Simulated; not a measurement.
# BaC₂: density of states around the gap, and what it means for S

BaC₂, trigonal, space group R3̄m (No. 166), with a = 5.084 Å and c = 7.361 Å. Bands from the unnamed code (PBEsol, 12 × 12 × 12 k-points) were interpolated to a fine mesh. The curves assume rigid bands and one relaxation time τ for all carriers.

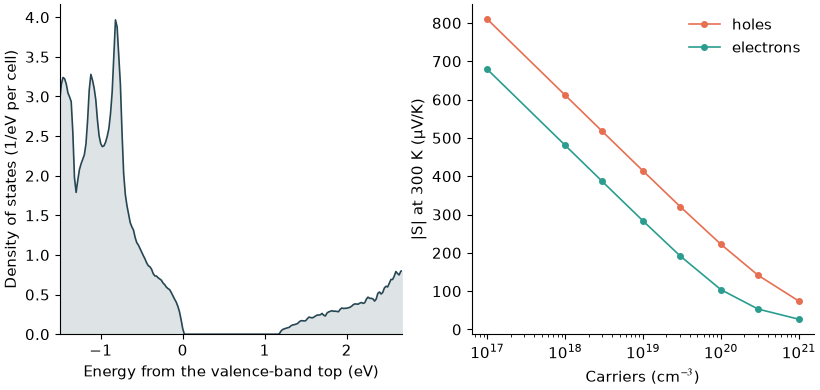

The computed gap is 1.18 eV; gaps from PBEsol are as a rule too small. Within 0.3 eV of the edges of the gap the cell has 0.15 states below and 0.033 above, both spins counted. Where an edge holds more states, the same number of carriers leaves the Fermi level further out of the band, so |S| is larger for holes: 222 against 104 µV/K for electrons at 10²⁰ cm⁻³. The structure is taken as given: this run doesn't tell whether it is the form that the compound takes at room conditions.

Wall times in the study that this comes from, which may hold more runs than are used here (unnamed code, PBEsol, BaC2, 3 atoms, cutoff 420 eV), all on 4 threads of Arm Neoverse V1, shared host:

| run | k-mesh | dense mesh | runs | wall time |
| --- | --- | --- | --- | --- |
| SCF | 6×6×6 | – | 1 | 1.6 s |
| cell relaxation | 9×9×9 | – | 2 | 5.7 to 14 s each |
| SCF, dense-mesh levels and bands, from a saved state | 9×9×9 | 12×12×12 | 1 | 4.2 s |
| SCF and states at listed k-points, from a saved state | 9×9×9 | – | 1 | 3.1 s |

Each time is that of one step. Some steps read the files of earlier runs, which need not all be listed here.
